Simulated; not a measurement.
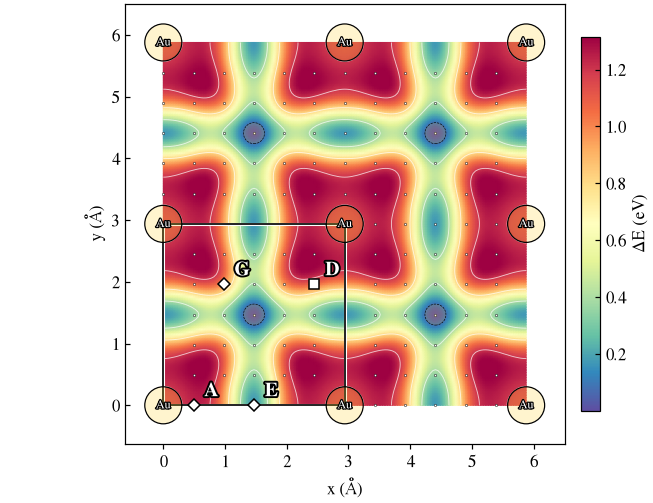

N on an Au(100) slab cut from the Fm-3m phase, its upper half relaxed before the scan (3 atoms of substrate and one adsorbate in a 1 × 1 cell). N is moved over the surface cell; relaxed at each place: the height of the adsorbate's atoms; substrate rigid; the origin of the map has the adsorbate above Au3. Places are given modulo a cell vector. The map is drawn in real space over the plane of the surface. Grid: 6 × 6 points; 10 points were computed and 26 follow by symmetry. Energies are in eV, from the lowest grid point. With one adsorbate in each 1 × 1 cell, its nearest image is 2.9 Å away, so neighbouring adsorbates interact. Theory: DFT PBE, scalar-relativistic, plane waves, PAW. Settings: cutoff 420 eV, k-mesh 9×9×1, gaussian smearing 0.1 eV, no spin polarisation.

In the figure: a smooth colour map with a few white contour lines, dots at the grid points, labelled circles for the atoms of the top layer and small ones for the second layer, the outline of one cell of the 2 × 2 shown, lettered points. Between grid points the surface is interpolated.

Rank the lettered points by energy, lowest first.

E (0.17 eV), G (0.96 eV), D (1.06 eV), A (1.24 eV).

What kind of point is each of A, E: minimum, saddle, maximum or slope?

A: saddle point; E: minimum. (In these two coordinates alone; a stationary point may lie a little off the grid point.)

The run behind this (4 atoms in its input) needed 8.1 min of wall time on one thread of Arm Neoverse V2. The command was `dft run input.yaml --threads 1 --pin off --max-ram 3072MiB --backend cpu --events-out ev --progress --plain --runs-dir out`. The host was shared with other jobs. The program was a development build.
